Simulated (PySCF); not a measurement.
# HfBr₄: fields and orbitals, part 3 of 3

Aim: take HfBr₄ and analyse its density (charges, bond critical points, surface potential), see where an electron leaves and enters and measure its response to a uniform field.

PySCF 2.14.0; Gaussian basis, gas phase.

### Step 5. Response to an electric field (B3LYP/def2-svpd)

Input file input.py:

```python
import numpy as np
from pyscf import gto, scf, dft
from pyscf.scf import atom_ks, atom_hf
from scipy.linalg import block_diag

def solve(mol, dm0=None, hcore=None):
    mf = (dft.UKS if mol.spin else dft.RKS)(mol, xc='b3lyp')
    mf.grids.level = 3
    mf = mf.density_fit(auxbasis='def2-universal-jkfit')
    mf.conv_tol, mf.max_cycle = 1e-8, 80
    if hcore is not None:
        mf.get_hcore = lambda *args: hcore
    mf.kernel(dm0)
    if not mf.converged:
        mf = mf.newton().run(mf.mo_coeff, mf.mo_occ, max_cycle=30)
    assert mf.converged, 'SCF not converged'
    return mf

mol = gto.M(atom='''
Br     1.43924    -1.02922    -1.75483
Hf    -0.00011    -0.00049    -0.00014
Br     1.43935     1.02961     1.75496
Br    -1.43925    -1.75501     1.02925
Br    -1.43912     1.75562    -1.02909
''', basis='def2-svpd', ecp={'Hf': 'def2-svpd'}, charge=0, spin=0, verbose=4)
field = np.array([0.004, 0.0, 0.0])  # atomic units
mol.set_common_orig(mol.atom_charges() @ mol.atom_coords() / mol.atom_charges().sum())
mf = solve(mol)
out = dict(dm0=mf.make_rdm1(), d0=mf.dip_moment(unit='AU'), e0=mf.e_tot)
for name, sign in (('p', 1), ('m', -1)):
    h = mf.get_hcore() + sign * np.einsum('x,xij->ij', field, mol.intor('int1e_r'))
    mi = solve(mol, mf.make_rdm1(), h)
    out.update({'dm' + name: mi.make_rdm1(), 'd' + name: mi.dip_moment(unit='AU'), 'e' + name: mi.e_tot})
# spherically averaged free atoms, for the promolecule
atom_ks.AtomSphAverageRKS.init_guess_by_vsap = lambda self, mol=None: self.init_guess_by_minao(mol)  # core potentials
atm = atom_ks.get_atm_nrks(mol, xc='b3lyp')
pro = block_diag(*[(atm[a[0]][2] * atm[a[0]][3]) @ atm[a[0]][2].T for a in mol._atom])
np.savez('result.npz', pro=pro, **out)
```

The run is started by

```sh
> OMP_NUM_THREADS=1 python input.py
```

The log of the run:

```text
[ENV] PYSCF_TMPDIR <dir>
[ENV] PYSCF_MAX_MEMORY 2200
[INPUT] verbose = 4
[INPUT] num. atoms = 5
[INPUT] num. electrons = 152
[INPUT] charge = 0
[INPUT] spin (= nelec alpha-beta = 2S) = 0
[INPUT] symmetry False subgroup None
[INPUT] Mole.unit = angstrom
[INPUT] Symbol           X                Y                Z      unit          X                Y                Z       unit  Magmom
[INPUT]  1 Br     1.439240000000  -1.029220000000  -1.754830000000 AA    2.719769427519  -1.944943921925  -3.316148095171 Bohr   0.0
[INPUT]  2 Hf    -0.000110000000  -0.000490000000  -0.000140000000 AA   -0.000207869874  -0.000925965801  -0.000264561657 Bohr   0.0
[INPUT]  3 Br     1.439350000000   1.029610000000   1.754960000000 AA    2.719977297393   1.945680915113   3.316393759567 Bohr   0.0
[INPUT]  4 Br    -1.439250000000  -1.755010000000   1.029250000000 AA   -2.719788324780  -3.316488245873   1.945000613709 Bohr   0.0
[INPUT]  5 Br    -1.439120000000   1.755620000000  -1.029090000000 AA   -2.719542660384   3.317640978809  -1.944698257529 Bohr   0.0

nuclear repulsion = 1312.39942667069
number of shells = 73
number of NR pGTOs = 392
number of NR cGTOs = 199
basis = def2-svpd
ecp = {'Hf': 'def2-svpd'}

******** <class 'pyscf.df.df_jk.DFRKS'> ********
method = DFRKS
initial guess = minao
damping factor = 0
level_shift factor = 0
DIIS = <class 'pyscf.scf.diis.CDIIS'>
diis_start_cycle = 1
diis_space = 8
diis_damp = 0
SCF conv_tol = 1e-08
SCF conv_tol_grad = None
SCF max_cycles = 80
direct_scf = False
XC library pyscf.dft.libxc version 7.0.0
    S. Lehtola, C. Steigemann, M. J.T. Oliveira, and M. A.L. Marques.,  SoftwareX 7, 1–5 (2018)
XC functionals = b3lyp
    P. J. Stephens, F. J. Devlin, C. F. Chabalowski, and M. J. Frisch.,  J. Phys. Chem. 98, 11623 (1994)
radial grids:
    Treutler-Ahlrichs [JCP 102, 346 (1995); DOI:10.1063/1.469408] (M4) radial grids

becke partition: Becke, JCP 88, 2547 (1988); DOI:10.1063/1.454033
pruning grids: <function nwchem_prune at 0x7768e919b560>
grids dens level: 3
symmetrized grids: False
atomic radii adjust function: <function treutler_atomic_radii_adjust at 0x7768e919bb00>
small_rho_cutoff = 0
Set gradient conv threshold to 0.0001
Initial guess from minao.
tot grids = 105488
******** <class 'pyscf.df.df.DF'> ********
auxbasis = def2-universal-jkfit
init E= -10327.1930555491
  HOMO = -0.464188983484123  LUMO = -0.345222949218096  gap/eV = 3.23723
cycle= 1 E= -10343.3947229406  delta_E= -16.2  |g|= 1.29  |ddm|= 8.05
  HOMO = -0.272287030950971  LUMO = 0.00476650845190674  gap/eV = 7.53901
cycle= 2 E= -10342.7093266525  delta_E= 0.685  |g|= 1.75  |ddm|= 3.37
  HOMO = -0.315340655691548  LUMO = -0.103310202575133  gap/eV = 5.76964
cycle= 3 E= -10343.8296088331  delta_E= -1.12  |g|= 0.182  |ddm|= 2.25
  HOMO = -0.319691029677025  LUMO = -0.112187177983212  gap/eV = 5.64647
cycle= 4 E= -10343.8384931761  delta_E= -0.00888  |g|= 0.0521  |ddm|= 0.301
  HOMO = -0.318899285204896  LUMO = -0.103013359524705  gap/eV = 5.87456
cycle= 5 E= -10343.8392169109  delta_E= -0.000724  |g|= 0.0139  |ddm|= 0.0922
  HOMO = -0.318098562923048  LUMO = -0.103274321087384  gap/eV = 5.84567
cycle= 6 E= -10343.8392761374  delta_E= -5.92e-05  |g|= 0.00164  |ddm|= 0.0176
  HOMO = -0.31830916303182  LUMO = -0.103487435744789  gap/eV = 5.84560
cycle= 7 E= -10343.8392767759  delta_E= -6.38e-07  |g|= 0.000889  |ddm|= 0.00268
  HOMO = -0.31825774626711  LUMO = -0.103475958750485  gap/eV = 5.84451
cycle= 8 E= -10343.8392769323  delta_E= -1.56e-07  |g|= 0.000129  |ddm|= 0.00106
  HOMO = -0.318253995382945  LUMO = -0.103484351649039  gap/eV = 5.84418
cycle= 9 E= -10343.8392769374  delta_E= -5.11e-09  |g|= 4.3e-05  |ddm|= 0.000199
  HOMO = -0.318259366049926  LUMO = -0.10348450423028  gap/eV = 5.84432
Extra cycle  E= -10343.839276937  delta_E= 4.24e-10  |g|= 5.99e-05  |ddm|= 0.000135
converged SCF energy = -10343.839276937
Dipole moment(X, Y, Z, A.U.): -0.00017, -0.00304, -0.00089

******** <class 'pyscf.df.df_jk.DFRKS'> ********
method = DFRKS
initial guess = minao
damping factor = 0
level_shift factor = 0
DIIS = <class 'pyscf.scf.diis.CDIIS'>
diis_start_cycle = 1
diis_space = 8
diis_damp = 0
SCF conv_tol = 1e-08
SCF conv_tol_grad = None
SCF max_cycles = 80
direct_scf = False
XC library pyscf.dft.libxc version 7.0.0
    S. Lehtola, C. Steigemann, M. J.T. Oliveira, and M. A.L. Marques.,  SoftwareX 7, 1–5 (2018)
XC functionals = b3lyp
    P. J. Stephens, F. J. Devlin, C. F. Chabalowski, and M. J. Frisch.,  J. Phys. Chem. 98, 11623 (1994)
radial grids:
    Treutler-Ahlrichs [JCP 102, 346 (1995); DOI:10.1063/1.469408] (M4) radial grids

becke partition: Becke, JCP 88, 2547 (1988); DOI:10.1063/1.454033
pruning grids: <function nwchem_prune at 0x7768e919b560>
grids dens level: 3
symmetrized grids: False
atomic radii adjust function: <function treutler_atomic_radii_adjust at 0x7768e919bb00>
small_rho_cutoff = 0
Overwritten attributes  get_hcore  of <class 'pyscf.df.df_jk.DFRKS'>
Set gradient conv threshold to 0.0001
tot grids = 105488
******** <class 'pyscf.df.df.DF'> ********
auxbasis = def2-universal-jkfit
init E= -10343.8392762582
  HOMO = -0.310907523515286  LUMO = -0.103979929157211  gap/eV = 5.63079
cycle= 1 E= -10343.8394672863  delta_E= -0.000191  |g|= 0.0466  |ddm|= 0.139
  HOMO = -0.317752338594959  LUMO = -0.102912004272451  gap/eV = 5.84610
cycle= 2 E= -10343.8388966649  delta_E= 0.000571  |g|= 0.0654  |ddm|= 0.162
  HOMO = -0.315226034696523  LUMO = -0.104185224662336  gap/eV = 5.74271
cycle= 3 E= -10343.8403047569  delta_E= -0.00141  |g|= 0.00822  |ddm|= 0.0917
  HOMO = -0.315141596699525  LUMO = -0.103357975815605  gap/eV = 5.76293
cycle= 4 E= -10343.8403157485  delta_E= -1.1e-05  |g|= 0.00387  |ddm|= 0.0116
  HOMO = -0.315161328200211  LUMO = -0.103731339675813  gap/eV = 5.75330
cycle= 5 E= -10343.8403204909  delta_E= -4.74e-06  |g|= 0.000346  |ddm|= 0.00471
  HOMO = -0.315137082244793  LUMO = -0.103706666759486  gap/eV = 5.75331
cycle= 6 E= -10343.8403205275  delta_E= -3.65e-08  |g|= 0.00011  |ddm|= 0.000544
  HOMO = -0.315140006835483  LUMO = -0.103706496642962  gap/eV = 5.75340
cycle= 7 E= -10343.8403205312  delta_E= -3.75e-09  |g|= 1.31e-05  |ddm|= 0.000145
  HOMO = -0.315140040360827  LUMO = -0.103706973597911  gap/eV = 5.75339
Extra cycle  E= -10343.8403205312  delta_E= 3.64e-11  |g|= 1.29e-05  |ddm|= 3.44e-05
converged SCF energy = -10343.8403205312
Dipole moment(X, Y, Z, A.U.):  0.52206, -0.00279, -0.00080

******** <class 'pyscf.df.df_jk.DFRKS'> ********
method = DFRKS
initial guess = minao
damping factor = 0
level_shift factor = 0
DIIS = <class 'pyscf.scf.diis.CDIIS'>
diis_start_cycle = 1
diis_space = 8
diis_damp = 0
SCF conv_tol = 1e-08
SCF conv_tol_grad = None
SCF max_cycles = 80
direct_scf = False
XC library pyscf.dft.libxc version 7.0.0
    S. Lehtola, C. Steigemann, M. J.T. Oliveira, and M. A.L. Marques.,  SoftwareX 7, 1–5 (2018)
XC functionals = b3lyp
    P. J. Stephens, F. J. Devlin, C. F. Chabalowski, and M. J. Frisch.,  J. Phys. Chem. 98, 11623 (1994)
radial grids:
    Treutler-Ahlrichs [JCP 102, 346 (1995); DOI:10.1063/1.469408] (M4) radial grids

becke partition: Becke, JCP 88, 2547 (1988); DOI:10.1063/1.454033
pruning grids: <function nwchem_prune at 0x7768e919b560>
grids dens level: 3
symmetrized grids: False
atomic radii adjust function: <function treutler_atomic_radii_adjust at 0x7768e919bb00>
small_rho_cutoff = 0
Set gradient conv threshold to 0.0001
tot grids = 105488
******** <class 'pyscf.df.df.DF'> ********
auxbasis = def2-universal-jkfit
init E= -10343.8392776158
  HOMO = -0.310914917194279  LUMO = -0.103980086026552  gap/eV = 5.63098
cycle= 1 E= -10343.8394687285  delta_E= -0.000191  |g|= 0.0466  |ddm|= 0.139
  HOMO = -0.317746183748312  LUMO = -0.102917611559113  gap/eV = 5.84578
cycle= 2 E= -10343.8388985018  delta_E= 0.00057  |g|= 0.0654  |ddm|= 0.162
  HOMO = -0.315231464016227  LUMO = -0.104183447888301  gap/eV = 5.74291
cycle= 3 E= -10343.8403062091  delta_E= -0.00141  |g|= 0.0082  |ddm|= 0.0917
  HOMO = -0.315147747890465  LUMO = -0.103360491486706  gap/eV = 5.76302
cycle= 4 E= -10343.8403171313  delta_E= -1.09e-05  |g|= 0.00386  |ddm|= 0.0116
  HOMO = -0.315167257859952  LUMO = -0.103732669882582  gap/eV = 5.75343
cycle= 5 E= -10343.8403218361  delta_E= -4.7e-06  |g|= 0.000347  |ddm|= 0.00469
  HOMO = -0.315143024410341  LUMO = -0.103707817650317  gap/eV = 5.75345
cycle= 6 E= -10343.8403218729  delta_E= -3.68e-08  |g|= 0.00011  |ddm|= 0.000545
  HOMO = -0.315145949327891  LUMO = -0.103707654716003  gap/eV = 5.75353
cycle= 7 E= -10343.8403218766  delta_E= -3.78e-09  |g|= 1.31e-05  |ddm|= 0.000145
  HOMO = -0.315145981477944  LUMO = -0.10370813134395  gap/eV = 5.75352
Extra cycle  E= -10343.8403218766  delta_E= 3.64e-11  |g|= 1.29e-05  |ddm|= 3.44e-05
converged SCF energy = -10343.8403218766
Dipole moment(X, Y, Z, A.U.): -0.52239, -0.00279, -0.00083
Spherically averaged atomic KS for {'Br', 'Hf'}

******** <class 'pyscf.scf.atom_ks.AtomSphAverageRKS'> ********
method = AtomSphAverageRKS
initial guess = vsap
damping factor = 0
level_shift factor = 0
diis_start_cycle = 1
diis_space = 12
SCF conv_tol = 1e-09
SCF conv_tol_grad = None
SCF max_cycles = 50
direct_scf = True
direct_scf_tol = 1e-13
XC library pyscf.dft.libxc version 7.0.0
    S. Lehtola, C. Steigemann, M. J.T. Oliveira, and M. A.L. Marques.,  SoftwareX 7, 1–5 (2018)
XC functionals = b3lyp
    P. J. Stephens, F. J. Devlin, C. F. Chabalowski, and M. J. Frisch.,  J. Phys. Chem. 98, 11623 (1994)
radial grids:
    Treutler-Ahlrichs [JCP 102, 346 (1995); DOI:10.1063/1.469408] (M4) radial grids

becke partition: Becke, JCP 88, 2547 (1988); DOI:10.1063/1.454033
pruning grids: <function nwchem_prune at 0x7768e919b560>
grids dens level: 3
symmetrized grids: False
atomic radii adjust function: <function treutler_atomic_radii_adjust at 0x7768e919bb00>
User specified grid scheme (100, 434)
small_rho_cutoff = 0
Set gradient conv threshold to 3.16228e-05
tot grids = 22928
init E= -1260.311513071
cycle= 1 E= -1261.39320080393  delta_E= -1.08  |g|=    0  |ddm|= 0.315
cycle= 2 E= -1261.39358386895  delta_E= -0.000383  |g|=    0  |ddm|= 0.113
cycle= 3 E= -1261.39428938476  delta_E= -0.000706  |g|=    0  |ddm|= 0.0675
cycle= 4 E= -1261.39429388658  delta_E= -4.5e-06  |g|=    0  |ddm|= 0.0209
cycle= 5 E= -1261.39430643149  delta_E= -1.25e-05  |g|=    0  |ddm|= 0.0101
cycle= 6 E= -1261.3943064572  delta_E= -2.57e-08  |g|=    0  |ddm|= 0.00133
cycle= 7 E= -1261.39430652956  delta_E= -7.24e-08  |g|=    0  |ddm|= 0.000702
cycle= 8 E= -1261.39430652971  delta_E= -1.51e-10  |g|=    0  |ddm|= 0.000118
Extra cycle  E= -1261.39430652981  delta_E= -9.28e-11  |g|=    0  |ddm|= 9.84e-05
Atomic HF for atom  Br  converged. SCF energy = -1261.39430652981

******** <class 'pyscf.scf.atom_ks.AtomSphAverageRKS'> ********
method = AtomSphAverageRKS
initial guess = vsap
damping factor = 0
level_shift factor = 0
diis_start_cycle = 1
diis_space = 12
SCF conv_tol = 1e-09
SCF conv_tol_grad = None
SCF max_cycles = 50
direct_scf = True
direct_scf_tol = 1e-13
XC library pyscf.dft.libxc version 7.0.0
    S. Lehtola, C. Steigemann, M. J.T. Oliveira, and M. A.L. Marques.,  SoftwareX 7, 1–5 (2018)
XC functionals = b3lyp
    P. J. Stephens, F. J. Devlin, C. F. Chabalowski, and M. J. Frisch.,  J. Phys. Chem. 98, 11623 (1994)
radial grids:
    Treutler-Ahlrichs [JCP 102, 346 (1995); DOI:10.1063/1.469408] (M4) radial grids

becke partition: Becke, JCP 88, 2547 (1988); DOI:10.1063/1.454033
pruning grids: <function nwchem_prune at 0x7768e919b560>
grids dens level: 3
symmetrized grids: False
atomic radii adjust function: <function treutler_atomic_radii_adjust at 0x7768e919bb00>
User specified grid scheme (100, 434)
small_rho_cutoff = 0
Set gradient conv threshold to 3.16228e-05
tot grids = 23792
init E= 1276.96746084145
cycle= 1 E= 1264.68881044358  delta_E= -12.3  |g|=    0  |ddm|= 6.45
cycle= 2 E= 1264.67430536997  delta_E= -0.0145  |g|=    0  |ddm|= 2.54
cycle= 3 E= 1264.60945621177  delta_E= -0.0648  |g|=    0  |ddm|= 1.04
cycle= 4 E= 1264.60928140961  delta_E= -0.000175  |g|=    0  |ddm|= 0.234
cycle= 5 E= 1264.60886138097  delta_E= -0.00042  |g|=    0  |ddm|= 0.0931
cycle= 6 E= 1264.60885995305  delta_E= -1.43e-06  |g|=    0  |ddm|= 0.0189
cycle= 7 E= 1264.6088563923  delta_E= -3.56e-06  |g|=    0  |ddm|= 0.00858
cycle= 8 E= 1264.60885638339  delta_E= -8.91e-09  |g|=    0  |ddm|= 0.00147
cycle= 9 E= 1264.60885636092  delta_E= -2.25e-08  |g|=    0  |ddm|= 0.000684
cycle= 10 E= 1264.60885636087  delta_E= -5.53e-11  |g|=    0  |ddm|= 0.00011
Extra cycle  E= 1264.60885636083  delta_E= -3.75e-11  |g|=    0  |ddm|= 8.97e-05
Atomic HF for atom  Hf  converged. SCF energy = 1264.60885636083
```

It took 67 s on 1 thread of Intel Xeon at 2.60GHz (Ice Lake), shared host; peak memory 1.3 GiB.

### Step 6. Post-processing

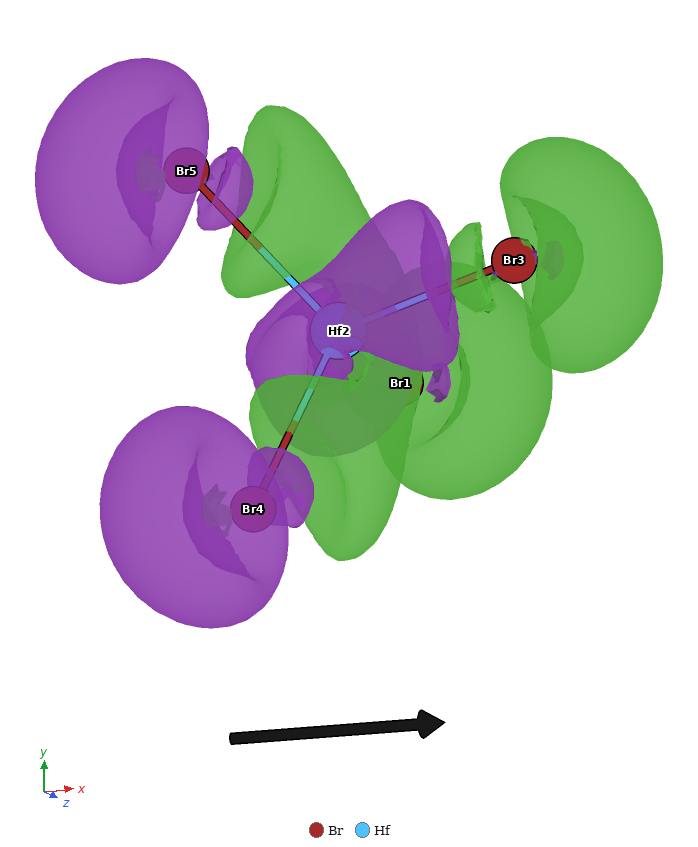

Change of the electron density in a uniform field of 0.21 V/Å along +x (arrow), surfaces at ±0.0015 e/Å³ (purple: gain, green: loss).

How large is the response?

The induced dipole is 1.33 D (along the field); α along this axis, from the fields in both directions, is 131 bohr³ (19.3 Å³).

Which atoms gain and lose the most charge?

Electrons gather most on Br4 and Br5 alike (Hirshfeld charge changes by −0.021 e) and leave Br1 and Br3 alike most (+0.021 e); 0.094 electrons are displaced in all.

### Step 7. Outcome

The summary covers parts 1 to 3.

| quantity | value |
| --- | --- |
| dipole moment (B3LYP/def2-svpd) | 0.01 D |
| HOMO, LUMO (B3LYP/def2-svpd) | -8.66, -2.82 eV |
| polarisability along the field (B3LYP/def2-svpd) | 130.6 bohr³ |

At B3LYP/def2-svpd: The highest Hirshfeld charge is on Hf2 (+0.55 e), the lowest on Br1, Br3, Br4 and Br5 (−0.14 e). The geometry was not optimised at these levels.
